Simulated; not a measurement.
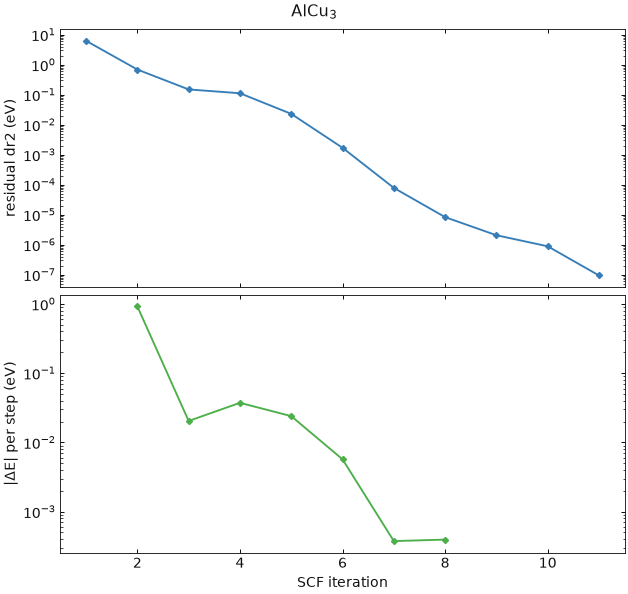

The plot shows the SCF iterations of a calculation: density residual dr2, step-to-step change of the Harris–Foulkes energy. Energy differences below 3 × 10⁻⁶ eV aren't drawn.

AlCu₃ (slab, 12 atoms in the cell), run with an electronic-structure code.

```
crystal:
  lattice:
    - [3.686927905, 0.0, 0.0]
    - [0.0, 3.686927905, 0.0]
    - [0.0, 0.0, 26.2173197626]
  atoms:
    - { symbol: Cu, position: [0.5, 0.0, 0.3242131567] }
    - { symbol: Cu, position: [0.0, 0.5, 0.3242131567] }
    - { symbol: Al, position: [0.0, 0.0, 0.394527894] }
    - { symbol: Cu, position: [0.5, 0.5, 0.394527894] }
    - { symbol: Cu, position: [0.5, 0.0, 0.4648426313] }
    - { symbol: Cu, position: [0.0, 0.5, 0.4648426313] }
    - { symbol: Al, position: [0.0, 0.0, 0.5354309052] }
    - { symbol: Cu, position: [0.5, 0.5, 0.5346284574] }
    - { symbol: Cu, position: [0.5, 0.0, 0.6050217786] }
    - { symbol: Cu, position: [0.0, 0.5, 0.6050217786] }
    - { symbol: Al, position: [0.0, 0.0, 0.6754467815] }
    - { symbol: Cu, position: [0.5, 0.5, 0.6740172154] }
basis:
  ecutwfc: 420
kpoints:
  mp_grid: { grid: [8, 8, 1] }
hamiltonian:
  xc: pbe
  hubbard: { sites: [{ species: Cu, l: d, u_eff: 40.0 }] }
scf:
  occupations: { method: gaussian, width: 0.1 }
  max_iter: 50
output:
  forces: true
  eigenvalues: true
efield:
  axis: 3
  dipole_correction: true
  ramp_width: 0.04
```

Launched with:
```bash
dft run input.yaml --threads 2 --pin off --max-ram 5120MiB --backend cpu --events-out ev --progress --plain --runs-dir out
```

Q: How did this run end?

A: Converged, in 11 iterations. The residual falls at every step.

Q: Read the residual at the first and at the last step drawn.

A: It starts near 6 and ends near 9 × 10⁻⁸ eV.

Q: Is anything amiss with this input?

A: The input holds a fault (an enormous or negative U). The SCF closed all the same, which doesn't make the results meaningful for the real system.
